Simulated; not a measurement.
Consider SnAs (Fm-3m), space group Fm-3m.

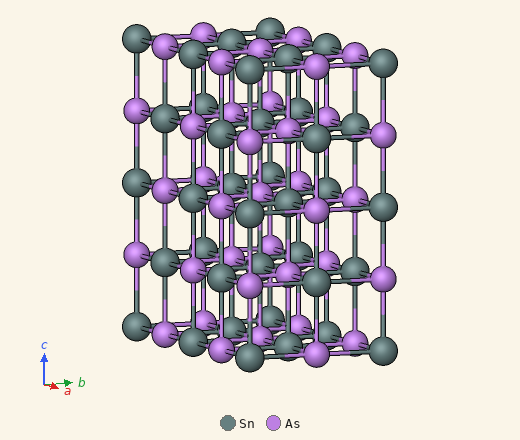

The structure (tin teal, arsenic purple). 2×1×2 conventional cells are drawn. Some periodic images of atoms are drawn too.

It takes space group Fm-3m (No. 225, cubic). Conventional cell: a = 5.715 Å, b = 5.715 Å, c = 5.715 Å, α = 90.00°, β = 90.00°, γ = 90.00°. Nearest to Sn lie 6 As at 2.86 Å. Nearest to As lie 6 Sn at 2.86 Å. Farther neighbours are not listed.

```yaml
crystal:
  lattice:
    - [0.00000, 2.85751, 2.85751]
    - [2.85751, 0.00000, 2.85751]
    - [2.85751, 2.85751, 0.00000]
  atoms:
    - { symbol: Sn, position: [0.00000, 0.00000, 0.00000] }
    - { symbol: As, position: [0.50000, 0.50000, 0.50000] }
```

Method: DFT PBEsol, scalar-relativistic, plane waves, PAW. Settings: cutoff 420 eV, 12×12×12 k-mesh, Methfessel-Paxton occupations, smearing width 0.2 eV, 16×16×16 scattering mesh, 4×4×4 q-mesh. The resistivity is not converged: the component that moves most changes by 20 % between the two finest meshes at 300 K.

Question: Predict the Eliashberg function α²F against phonon energy.

λ = 2∫α²F(ω)/ω dω weights soft modes most: the lower half of the spectrum holds 8 % of the area but 15 % of λ. Twice the integral of α²F/ω over this curve gives λ = 0.48, half of it from below 15.8 meV. The most distinct maxima of the Eliashberg function α²F (α²F) lie at 16.89 and 18.13 meV, the highest at 18.1 meV.

The Eliashberg function α²F has structure finer than the step of the table below, so its rows give means over 1 meV, whole bins alone (the curve runs from 0.078 to 19.8 meV). Peaks (meV: height): α²F 16.9: 1.03, 18.1: 1.17; α²F tr 16.9: 1.20, 18.1: 1.34.

The Eliashberg function α²F by phonon energy; means over each step:

```csv
phonon energy (meV),α²F,α²F tr
1,4.2e-5,0
2,8.7e-4,2.9e-4
3,0.00248,0.00128
4,0.00461,0.00276
5,0.00800,0.00573
6,0.0300,0.0273
7,0.0474,0.0387
8,0.0751,0.0656
9,0.0754,0.0681
10,0.0758,0.0687
11,0.0760,0.0690
12,0.124,0.126
13,0.203,0.227
14,0.259,0.287
15,0.340,0.407
16,0.426,0.523
17,0.766,0.880
18,0.785,0.899
19,0.150,0.180
```

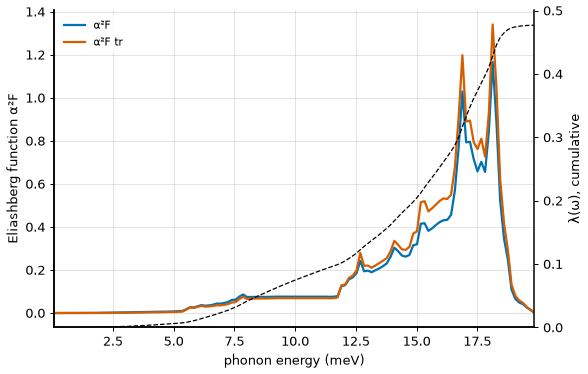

Eliashberg function α²F, plotted against phonon energy. The dashed line is the running λ.

The run (DFPT phonons and electron-phonon coupling, PBEsol, SnAs, 2 atoms, k-mesh 12×12×12, cutoff 420 eV, q-mesh 4×4×4, dense mesh 16×16×16) took 6 min on 4 threads of Intel Xeon Platinum 8559C (Emerald Rapids), shared host.

[Logs are printed without paths, hosts, clocks, repeated set-up lines and the standing remarks that a program may print on its own settings, such as how far it seeks lower states.]

[Hosts, paths, dates, database ids (printed as entryN), source tags and the programs' standing remarks are cut or masked in the printed files.]
